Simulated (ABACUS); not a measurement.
System: LiF, space group Fm-3m (No. 225).

Input of the run:
```
INPUT_PARAMETERS
suffix              LiF
calculation         scf
basis_type          pw
pseudo_dir          ./
symmetry            1
dft_functional      MGGA_X_REVTPSS+MGGA_C_REVTPSS
ecutwfc             97
pseudo_rcut         10
nspin               1
nbands              9
ks_solver           dav
smearing_method     fd
smearing_sigma      0.00367493
scf_thr             1e-08
scf_nmax            100
mixing_type         broyden
mixing_beta         0.7
cal_force           1
cal_stress          1
mixing_tau          1
kpar                4
```

Command:
```bash
OMP_NUM_THREADS=1 mpirun -np 4 abacus > log
```

Method: DFT in plane waves or numerical atomic orbitals with pseudopotentials, no spin polarisation; energies at scaled volumes of the given cell, shape and fractions fixed, counted from the fit's minimum, third-order Birch-Murnaghan fit (ABACUS 3.10.1). Level: revTPSS.

- k mesh: 7×7×7
- occupations: Fermi–Dirac
- smearing width: 0.05 eV
- potentials: SG15 ONCV 1.2 PBE
- wave cutoff: 1320 eV
- density cutoff: 5279 eV
- program settings: basis pw

Predict the energy and pressure against volume. The volume takes the values 7.6790, 8.0058, 8.3326, 8.6593 Å³/atom.

A third-order Birch–Murnaghan fit gives V0 = 7.99 Å³/atom, B0 = 79 GPa and B′ = 4.1. The energy is 3.21 meV/atom at volume 7.6790 Å³/atom and 12.02 meV/atom at 8.6593 Å³/atom; the lowest computed point is at volume 8.0058 Å³/atom (0.01 meV/atom). The pressure falls from 3.31 GPa at volume 7.6790 Å³/atom to −5.46 GPa at 8.6593 Å³/atom, and changes sign near 7.98 Å³/atom.

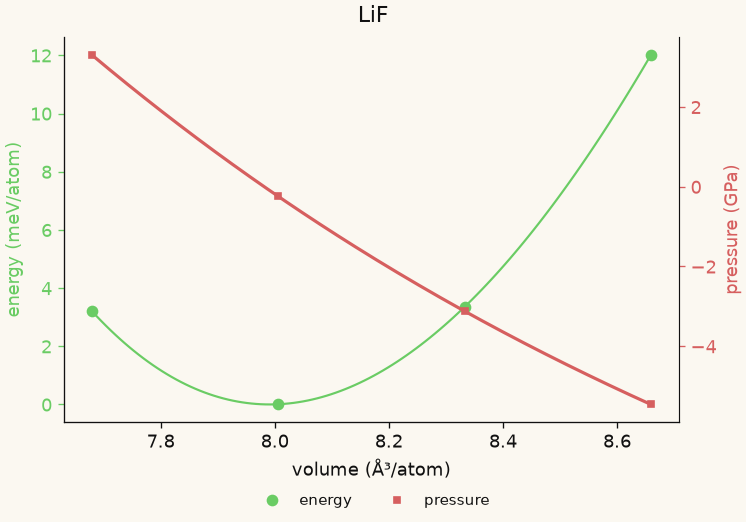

Time and hardware: 5 timed runs behind this (revTPSS equation of state; inputs of 2 atoms) needed 7.6 to 30 s of wall time each (median 7.6 s), on 4 MPI ranks of Intel Xeon Platinum 8488C (Sapphire Rapids). The hosts were shared with other jobs.
